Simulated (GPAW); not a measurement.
# The Al K absorption edge of Al₂Ru, by direction of the field

Al₂Ru in the tetragonal space group I4/mmm, a = 3.121 Å and c = 8.444 Å. The nearest neighbours of the Al atom in question are five Ru at 2.58 to 2.88 Å and nine Al at 2.69 to 3.12 Å. GPAW gave the spectrum, with LDA and dipole transitions into the empty bands. One of the 27 atoms of the repeated cell carries a core hole, and the excited electron sits in the lowest empty state. The lines are broadened by a Gaussian of 0.9 eV full width that widens to 3.5 eV at 25 eV.

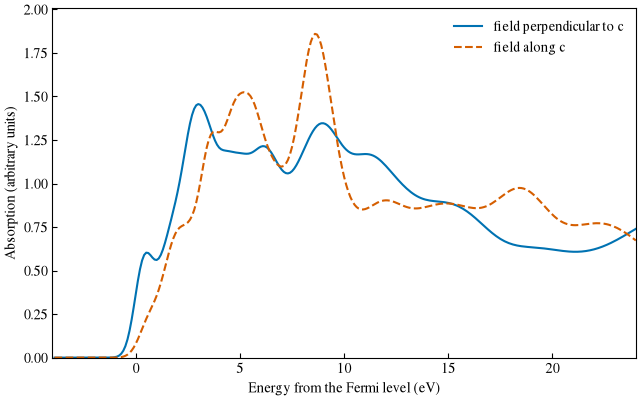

The highest maximum belongs to the field along c, at 8.6 eV; the curve for the field perpendicular to c peaks at 3.0 eV with 78 % of that height. At a K edge the field picks out the empty p states that point along it, so the difference shows how these are oriented. The curves are means over the equivalent atoms of the cell. Only 7.9 Å part a hole from its images, so a larger cell could change the shape somewhat. The structure is taken as given: this run doesn't tell whether it is the form that the compound takes at room conditions.

Values given without a source come from calculations.

What the underlying runs cost (GPAW, LDA, Al2Ru, cutoff 430 eV), all on 4 MPI ranks of Arm Neoverse V2, shared host:

| run | atoms | k-mesh | spectrum's k-mesh | empty bands | core hole | wall time |
| --- | --- | --- | --- | --- | --- | --- |
| SCF | 3 | 11×11×11 | – | – | – | 14 s |
| core-level spectrum | 27 | 4×4×4 | 5×5×5 | 267 | XCH | 12 min |
